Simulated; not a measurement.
# The crystal structure of YC₂

YC₂, tetragonal, space group I4/mmm (No. 139), with a = 3.678 Å and c = 6.193 Å. This is the relaxed structure, by PBE.

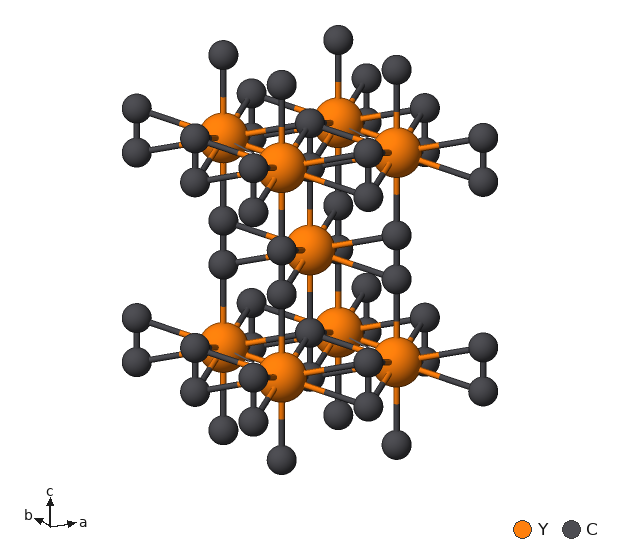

Atoms beyond the cell are drawn where they complete the neighbours of those inside.

Each Y has ten C neighbours, two at 2.45 Å and eight at 2.68 Å. Each C is bound to one C and five Y. The bonds link all atoms into one three-dimensional net.

With 2 formula units in a cell of 83.8 Å³ the density is 4.48 g/cm³.

Measured cost: 8.7 s on 4 threads of Arm Neoverse V1, shared host (cell relaxation, PBE, YC2, 3 atoms, k-mesh 14×14×14, cutoff 420 eV).
